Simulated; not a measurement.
**Al₂O₃: a normal mode against strain**

Aim: map the energy of Al₂O₃ (R3m, No. 160; 5 atoms in the cell) over two coordinates, and find its wells, ridges and stiffness.

Computed with an electronic-structure code (DFT LDA, scalar-relativistic, plane waves, PAW, unless a step's input says otherwise).

## (1) Starting point

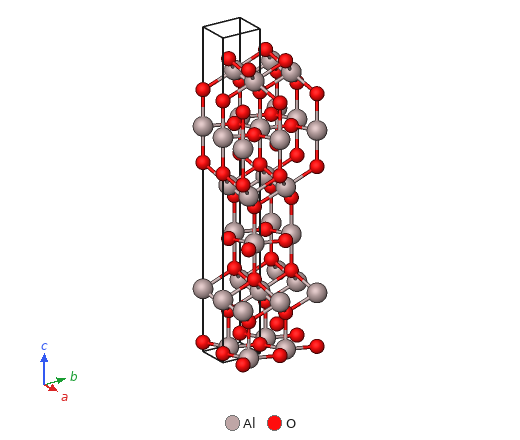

The starting structure, seen slightly off an axis (aluminium light grey, oxygen red). 2×2×1 cells are drawn. The cell drawn here is the conventional one.

Coordinates:

```cif
data_structure
_symmetry_space_group_name_H-M 'P 1'
_symmetry_Int_Tables_number 1
_cell_length_a 5.9723
_cell_length_b 5.9723
_cell_length_c 5.9723
_cell_angle_alpha 28.976
_cell_angle_beta 28.976
_cell_angle_gamma 28.976
_cell_volume 44.22
loop_
_atom_site_label
_atom_site_type_symbol
_atom_site_fract_x
_atom_site_fract_y
_atom_site_fract_z
_atom_site_occupancy
Al1 Al 0.80702 0.80702 0.80702 1
Al2 Al 0.30666 0.30666 0.30666 1
O1 O 0.97186 0.97186 0.97186 1
O2 O 0.41790 0.41790 0.41790 1
O3 O 0.19357 0.19357 0.19357 1
```

It goes back to an entry of the Materials Project, which need not be the stable form.

This cell was relaxed beforehand with the same method: volume 8.84 Å³/atom, gap on the mesh 4.36 eV.

## (2) The grid

The energy is mapped over a normal mode and a strain (zone-centre modes of the cell shown).

The axes are (1) amplitude of mode 4 (231 cm⁻¹), largest displacement in the unstrained cell: 7 values from −0.173 Å; (2) strain +e along z and -e/2 along x and y: 7 values from −7.00 %.

Nothing else is relaxed (the pattern is fixed in fractional coordinates). Energies count from the relaxed high-symmetry cell. Points are written as (first, second).

The modes come from a phonon run on the reference cell, made beforehand.

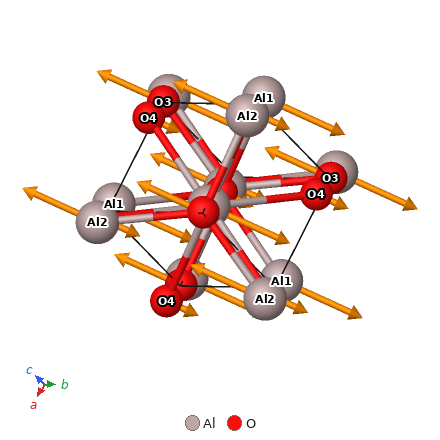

The reference structure; orange arrows give the pattern of the mode.

Displacement patterns for an amplitude of 1 (Å):

```
atom      x1      y1     z1
 Al1  -0.500   0.866  0.000
 Al2   0.451  -0.781  0.000
  O3   0.423  -0.733  0.000
  O4  -0.141   0.244  0.000
  O5  -0.199   0.345  0.000
```

Below, 7 of the grid's runs; all are launched alike.

## (3) The run at (−0.058 Å, −2.33 %)

Contents of input.yaml:

```yaml
crystal:
  lattice:
    - [1.5115733163, 0.8727072611, 5.5844786585]
    - [-1.5115733163, 0.8727072611, 5.5844786585]
    - [0.0, -1.7454145222, 5.5844786585]
  atoms:
    - { symbol: Al, position: [0.8070175507, 0.7877091241, 0.8263259773] }
    - { symbol: Al, position: [0.3066577902, 0.3240650431, 0.2892505373] }
    - { symbol: O, position: [0.9718568122, 0.9881961165, 0.9555175079] }
    - { symbol: O, position: [0.4178961341, 0.4124487393, 0.4233435289] }
    - { symbol: O, position: [0.1935706928, 0.1858850208, 0.2012563648] }
basis:
  ecutwfc: 520.0
kpoints:
  mp_grid: { grid: [9, 9, 9] }
hamiltonian:
  xc: lda
scf:
  occupations: { method: gaussian, width: 0.05 }
output:
  forces: true
  stress: true
  eigenvalues: true
```

Command:

```sh
dft run input.yaml --threads 1 --pin off --max-ram 2048MiB --backend cpu --events-out ev --progress --plain --runs-dir out
```

What it wrote, shortened:

```text
Warning: RAYON_NUM_THREADS=1 ignored (pool sized by the plan → 1); use --threads N
[...]
Pseudopotentials: kind: paw
Pseudopotential: Al, paw, valence charge 3, recommended cutoff 420 eV (normal), Al.paw
Pseudopotential: O, paw, valence charge 6, recommended cutoff 420 eV (normal), O.paw
Functional definition: SPW92
[...]
Crystal: 5 atoms, lattice volume = 44.201 Å³
Basis set: ecut = 520 eV, 1209 PW (Γ), FFT grids on a1−a3, a2−a3, a3
Bands: 17, of which v1, the nominal top of the filled ones, is band 12 counted from 1 (11 counted from 0)
Symmetry: 1 space group operations
Space group: P1 (ITA 1), of the structure as read, at distance tolerance 3.5e-5 Å
k-points: 365 of 729 (time reversal used)
[...]
SCF iter   1: F=—  HF=-2699.340792 eV  |F-HF|=—  |Δ(HF+E_count)|=         —  Δρ=1.53e-2  dr2=9.17e-2  ethr=1.77e-3  ⟨swp⟩=5.9  Hψ=35757  notcnv=0
[...]
SCF iter   6: F=-2699.312965 eV  HF=-2699.312965 eV  |F-HF|=4.32e-9  |Δ(HF+E_count)|=   8.54e-9  Δρ=5.15e-6  dr2=6.37e-9  ethr=2.85e-10  ⟨swp⟩=2.1  Hψ=21275  notcnv=0
[...]
SCF converged after 6 iterations
Free energy (F): -2699.312965 eV
[...]
E sigma→0 (E₀):  -2699.312965 eV
Fermi energy:    9.904777 eV
[...]
--- Forces (eV/Å), atoms counted from 1 ---
  atom   1  Al    -0.14473878     0.25713107     0.14143300
  atom   2  Al     0.13448692    -0.22821535    -0.09934216
  atom   3  O      0.08010428    -0.17615922    -0.01376400
  atom   4  O     -0.04056291     0.05557194     0.18338996
  atom   5  O     -0.02929102     0.09167104    -0.21172189
[...]
--- Stress (GPa, compression-positive) ---
       -5.884261       0.703301       0.313037
        0.703301      -3.467784      -0.285468
        0.313037      -0.285468       8.029436
  P = ⅓ Tr σ = -0.4409 GPa (-4.409 kbar)
--- Band table (eV; the first three rows and the last of 365) ---
  k-point 0: bands = ["-11.8591", "-9.9468", "-8.9971", "2.6072", "3.3976", "4.0485", "4.0512", "5.5456", "5.5616", "6.5341", "6.5686", "7.8013", "12.0082", "15.2563", "15.5669", "19.8119"]
[...]
```

Wall time 14 s (1 thread of Intel Xeon 6975P-C (Granite Rapids), shared host); peak memory 0.67 GiB.

Energy on the map's scale: 0.063 eV.

## (4) Point (−0.058 Å, 7.00 %)

input.yaml, as its differences from that of step 3:

```diff
@@ -2,5 +2,5 @@
   lattice:
-    - [1.5115733163, 0.8727072611, 5.5844786585]
-    - [-1.5115733163, 0.8727072611, 5.5844786585]
-    - [0.0, -1.7454145222, 5.5844786585]
+    - [1.4418704594, 0.8324642979, 6.1179401706]
+    - [-1.4418704594, 0.8324642979, 6.1179401706]
+    - [0.0, -1.6649285958, 6.1179401706]
   atoms:
```

Command:

```sh
dft run input.yaml --threads 1 --pin off --max-ram 2048MiB --backend cpu --events-out ev --progress --plain --runs-dir out
```

What it wrote, shortened:

```text
[...]
SCF converged after 6 iterations
Free energy (F): -2698.975144 eV
[...]
E sigma→0 (E₀):  -2698.975144 eV
Fermi energy:    9.888592 eV
[...]
--- Forces (eV/Å), atoms counted from 1 ---
  atom   1  Al    -0.16479777     0.28999087    -0.28811069
  atom   2  Al     0.14422602    -0.24593619     0.24846363
  atom   3  O      0.01354600    -0.04669688    -0.01947271
  atom   4  O     -0.00531592    -0.01011139    -0.12694333
  atom   5  O      0.01234135     0.01275329     0.18607845
[...]
--- Stress (GPa, compression-positive) ---
       19.328394       0.293209       0.184709
        0.293209      20.358013      -0.098513
        0.184709      -0.098513     -21.258419
  P = ⅓ Tr σ = 6.1427 GPa (61.427 kbar)
--- Band table (eV; the first three rows and the last of 365) ---
  k-point 0: bands = ["-12.7372", "-10.3981", "-8.8729", "2.4180", "2.6423", "2.9161", "2.9361", "6.3874", "6.4194", "7.2064", "7.2294", "7.5559", "12.2213", "15.6973", "16.0257", "20.3012"]
[...]
```

It took 15 s on 1 thread of Intel Xeon 6975P-C (Granite Rapids), shared host; peak memory 0.67 GiB.

That is 0.401 eV from the zero.

## (5) Point (−0.058 Å, −7.00 %)

input.yaml, as its differences from that of step 4:

```diff
@@ -2,5 +2,5 @@
   lattice:
-    - [1.4418704594, 0.8324642979, 6.1179401706]
-    - [-1.4418704594, 0.8324642979, 6.1179401706]
-    - [0.0, -1.6649285958, 6.1179401706]
+    - [1.546462099, 0.8928503091, 5.3174620174]
+    - [-1.546462099, 0.8928503091, 5.3174620174]
+    - [0.0, -1.7857006183, 5.3174620174]
   atoms:
```

Command:

```sh
dft run input.yaml --threads 1 --pin off --max-ram 2048MiB --backend cpu --events-out ev --progress --plain --runs-dir out
```

What it wrote, shortened:

```text
[...]
SCF converged after 6 iterations
Free energy (F): -2698.982533 eV
[...]
E sigma→0 (E₀):  -2698.982533 eV
Fermi energy:    9.847682 eV
[...]
--- Forces (eV/Å), atoms counted from 1 ---
  atom   1  Al    -0.13455622     0.24069488     0.49929030
  atom   2  Al     0.11288278    -0.19023533    -0.35775602
  atom   3  O      0.12071847    -0.25602365    -0.10428069
  atom   4  O     -0.05213883     0.07947177     0.95239604
  atom   5  O     -0.04690757     0.12609115    -0.98964601
[...]
--- Stress (GPa, compression-positive) ---
      -13.306808       0.970910       0.431125
        0.970910      -9.977096      -0.456432
        0.431125      -0.456431      25.671876
  P = ⅓ Tr σ = 0.7960 GPa (7.960 kbar)
--- Band table (eV; the first three rows and the last of 365) ---
  k-point 0: bands = ["-11.7332", "-9.4614", "-8.9822", "2.6130", "3.7701", "4.4237", "4.4600", "5.2561", "5.2623", "6.3722", "6.4674", "7.8832", "11.8121", "15.2436", "15.7004", "19.3730"]
[...]
```

It took 14 s on 1 thread of Intel Xeon 6975P-C (Granite Rapids), shared host; peak memory 0.68 GiB.

That is 0.393 eV from the zero.

## (6) Point (−0.058 Å, 2.33 %)

input.yaml, as its differences from that of step 5:

```diff
@@ -2,5 +2,5 @@
   lattice:
-    - [1.546462099, 0.8928503091, 5.3174620174]
-    - [-1.546462099, 0.8928503091, 5.3174620174]
-    - [0.0, -1.7857006183, 5.3174620174]
+    - [1.476759242, 0.8526073459, 5.8509235295]
+    - [-1.476759242, 0.8526073459, 5.8509235295]
+    - [0.0, -1.7052146918, 5.8509235295]
   atoms:
```

Command:

```sh
dft run input.yaml --threads 1 --pin off --max-ram 2048MiB --backend cpu --events-out ev --progress --plain --runs-dir out
```

What it wrote, shortened:

```text
[...]
SCF converged after 6 iterations
Free energy (F): -2699.314416 eV
[...]
E sigma→0 (E₀):  -2699.314416 eV
Fermi energy:    9.921066 eV
[...]
--- Forces (eV/Å), atoms counted from 1 ---
  atom   1  Al    -0.15519041     0.27422355    -0.11332885
  atom   2  Al     0.14217850    -0.24201783     0.09228345
  atom   3  O      0.04484676    -0.10719862     0.00827792
  atom   4  O     -0.02343092     0.02307822    -0.12161721
  atom   5  O     -0.00840480     0.05191417     0.13439274
[...]
--- Stress (GPa, compression-positive) ---
        4.878672       0.479726       0.234503
        0.479726       6.539179      -0.171034
        0.234502      -0.171034      -7.173827
  P = ⅓ Tr σ = 1.4147 GPa (14.147 kbar)
--- Band table (eV; the first three rows and the last of 365) ---
  k-point 0: bands = ["-12.1698", "-10.2872", "-8.9597", "2.6170", "2.9519", "3.5267", "3.5409", "5.9195", "5.9445", "6.8215", "6.8238", "7.6838", "12.1583", "15.4701", "15.6137", "20.2226"]
[...]
```

Wall time 14 s (1 thread of Intel Xeon 6975P-C (Granite Rapids), shared host); peak memory 0.67 GiB.

On the map this point reads 0.061 eV.

## (7) Point (−0.058 Å, −4.67 %)

input.yaml, as its differences from that of step 6:

```diff
@@ -2,5 +2,5 @@
   lattice:
-    - [1.476759242, 0.8526073459, 5.8509235295]
-    - [-1.476759242, 0.8526073459, 5.8509235295]
-    - [0.0, -1.7052146918, 5.8509235295]
+    - [1.5290550618, 0.8828003515, 5.4506844529]
+    - [-1.5290550618, 0.8828003515, 5.4506844529]
+    - [0.0, -1.7656007031, 5.4506844529]
   atoms:
```

Command:

```sh
dft run input.yaml --threads 1 --pin off --max-ram 2048MiB --backend cpu --events-out ev --progress --plain --runs-dir out
```

What it wrote, shortened:

```text
[...]
SCF converged after 6 iterations
Free energy (F): -2699.188956 eV
[...]
E sigma→0 (E₀):  -2699.188956 eV
Fermi energy:    9.880506 eV
[...]
--- Forces (eV/Å), atoms counted from 1 ---
  atom   1  Al    -0.13952687     0.24867953     0.30713787
  atom   2  Al     0.12612015    -0.21345092    -0.21835214
  atom   3  O      0.09972709    -0.21472394    -0.04925170
  atom   4  O     -0.04747606     0.06934791     0.49706984
  atom   5  O     -0.03884584     0.11014675    -0.53660408
[...]
--- Stress (GPa, compression-positive) ---
      -10.003479       0.831738       0.366635
        0.831738      -7.150418      -0.363250
        0.366635      -0.363249      16.453425
  P = ⅓ Tr σ = -0.2335 GPa (-2.335 kbar)
--- Band table (eV; the first three rows and the last of 365) ---
  k-point 0: bands = ["-11.7805", "-9.7125", "-8.9968", "2.6079", "3.5925", "4.2559", "4.2723", "5.3906", "5.4015", "6.4359", "6.4976", "7.8481", "11.9129", "15.2195", "15.6177", "19.5931"]
[...]
```

Wall time 14 s (1 thread of Intel Xeon 6975P-C (Granite Rapids), shared host); peak memory 0.68 GiB.

On the map this point reads 0.187 eV.

## (8) Point (−0.058 Å, 0.00 %)

input.yaml, as its differences from that of step 7:

```diff
@@ -2,5 +2,5 @@
   lattice:
-    - [1.5290550618, 0.8828003515, 5.4506844529]
-    - [-1.5290550618, 0.8828003515, 5.4506844529]
-    - [0.0, -1.7656007031, 5.4506844529]
+    - [1.4941662792, 0.8626573035, 5.717701094]
+    - [-1.4941662792, 0.8626573035, 5.717701094]
+    - [0.0, -1.725314607, 5.717701094]
   atoms:
```

Command:

```sh
dft run input.yaml --threads 1 --pin off --max-ram 2048MiB --backend cpu --events-out ev --progress --plain --runs-dir out
```

What it wrote, shortened:

```text
Warning: RAYON_NUM_THREADS=1 ignored (pool sized by the plan → 1); use --threads N
[...]
[... 4 set-up lines as earlier in the session ...]
[...]
Crystal: 5 atoms, lattice volume = 44.219 Å³
Basis set: ecut = 520 eV, 1221 PW (Γ), FFT grids on a1−a3, a2−a3, a3
Bands: 17, of which v1, the nominal top of the filled ones, is band 12 counted from 1 (11 counted from 0)
[... 2 set-up lines as earlier in the session ...]
k-points: 365 of 729 (time reversal used)
[...]
SCF iter   1: F=—  HF=-2699.382494 eV  |F-HF|=—  |Δ(HF+E_count)|=         —  Δρ=1.51e-2  dr2=9.04e-2  ethr=1.77e-3  ⟨swp⟩=5.9  Hψ=35987  notcnv=0
[...]
SCF iter   6: F=-2699.354812 eV  HF=-2699.354812 eV  |F-HF|=5.30e-9  |Δ(HF+E_count)|=   8.34e-9  Δρ=5.51e-6  dr2=7.45e-9  ethr=2.56e-10  ⟨swp⟩=2.1  Hψ=21271  notcnv=0
[...]
SCF converged after 6 iterations
Free energy (F): -2699.354812 eV
[...]
E sigma→0 (E₀):  -2699.354812 eV
Fermi energy:    9.918686 eV
[...]
--- Forces (eV/Å), atoms counted from 1 ---
  atom   1  Al    -0.15000139     0.26572042     0.00237237
  atom   2  Al     0.13944160    -0.23704892     0.00266754
  atom   3  O      0.06188960    -0.14045800     0.00450901
  atom   4  O     -0.03233781     0.03978731    -0.01479586
  atom   5  O     -0.01899325     0.07199885     0.00523934
[...]
--- Stress (GPa, compression-positive) ---
       -0.941060       0.586377       0.269522
        0.586377       1.079698      -0.222118
        0.269522      -0.222118       0.225737
  P = ⅓ Tr σ = 0.1215 GPa (1.215 kbar)
--- Band table (eV; the first three rows and the last of 365) ---
  k-point 0: bands = ["-11.9839", "-10.1435", "-8.9846", "2.6103", "3.1849", "3.8011", "3.8093", "5.7213", "5.7421", "6.6639", "6.6775", "7.7455", "12.0918", "15.3477", "15.5576", "20.0223"]
[...]
```

Wall time 14 s (1 thread of Intel Xeon 6975P-C (Granite Rapids), shared host); peak memory 0.65 GiB.

That is 0.021 eV from the zero.

## (9) The run at (−0.058 Å, 4.67 %)

input.yaml, as its differences from that of step 8:

```diff
@@ -2,5 +2,5 @@
   lattice:
-    - [1.4941662792, 0.8626573035, 5.717701094]
-    - [-1.4941662792, 0.8626573035, 5.717701094]
-    - [0.0, -1.725314607, 5.717701094]
+    - [1.4592774966, 0.8425142555, 5.9847177351]
+    - [-1.4592774966, 0.8425142555, 5.9847177351]
+    - [0.0, -1.6850285109, 5.9847177351]
   atoms:
```

Command:

```sh
dft run input.yaml --threads 1 --pin off --max-ram 2048MiB --backend cpu --events-out ev --progress --plain --runs-dir out
```

What it wrote, shortened:

```text
Warning: RAYON_NUM_THREADS=1 ignored (pool sized by the plan → 1); use --threads N
[...]
[... 4 set-up lines as earlier in the session ...]
[...]
Crystal: 5 atoms, lattice volume = 44.148 Å³
Basis set: ecut = 520 eV, 1205 PW (Γ), FFT grids on a1−a3, a2−a3, a3
Bands: 17, of which v1, the nominal top of the filled ones, is band 12 counted from 1 (11 counted from 0)
[... 2 set-up lines as earlier in the session ...]
k-points: 365 of 729 (time reversal used)
[...]
SCF iter   1: F=—  HF=-2699.216930 eV  |F-HF|=—  |Δ(HF+E_count)|=         —  Δρ=1.50e-2  dr2=9.03e-2  ethr=1.77e-3  ⟨swp⟩=5.7  Hψ=35908  notcnv=0
[...]
SCF iter   6: F=-2699.188688 eV  HF=-2699.188688 eV  |F-HF|=5.54e-9  |Δ(HF+E_count)|=   8.69e-9  Δρ=5.25e-6  dr2=7.70e-9  ethr=2.92e-10  ⟨swp⟩=2.3  Hψ=21518  notcnv=0
[...]
SCF converged after 6 iterations
Free energy (F): -2699.188688 eV
[...]
E sigma→0 (E₀):  -2699.188688 eV
Fermi energy:    9.911019 eV
[...]
--- Forces (eV/Å), atoms counted from 1 ---
  atom   1  Al    -0.16018268     0.28241866    -0.20929260
  atom   2  Al     0.14356144    -0.24461458     0.17341900
  atom   3  O      0.02874227    -0.07595801    -0.00032956
  atom   4  O     -0.01428159     0.00619853    -0.15456194
  atom   5  O      0.00216016     0.03195479     0.19077748
[...]
--- Stress (GPa, compression-positive) ---
       11.642500       0.382069       0.206558
        0.382069      12.973021      -0.130273
        0.206558      -0.130273     -14.325720
  P = ⅓ Tr σ = 3.4299 GPa (34.299 kbar)
--- Band table (eV; the first three rows and the last of 365) ---
  k-point 0: bands = ["-12.4236", "-10.3709", "-8.9224", "2.6258", "2.6979", "3.2296", "3.2475", "6.1420", "6.1707", "6.9989", "7.0131", "7.6193", "12.2027", "15.5799", "15.7791", "20.4134"]
[...]
```

Wall time 14 s (1 thread of Intel Xeon 6975P-C (Granite Rapids), shared host); peak memory 0.67 GiB.

That is 0.187 eV from the zero.

(Continued in part 2 of 2.)
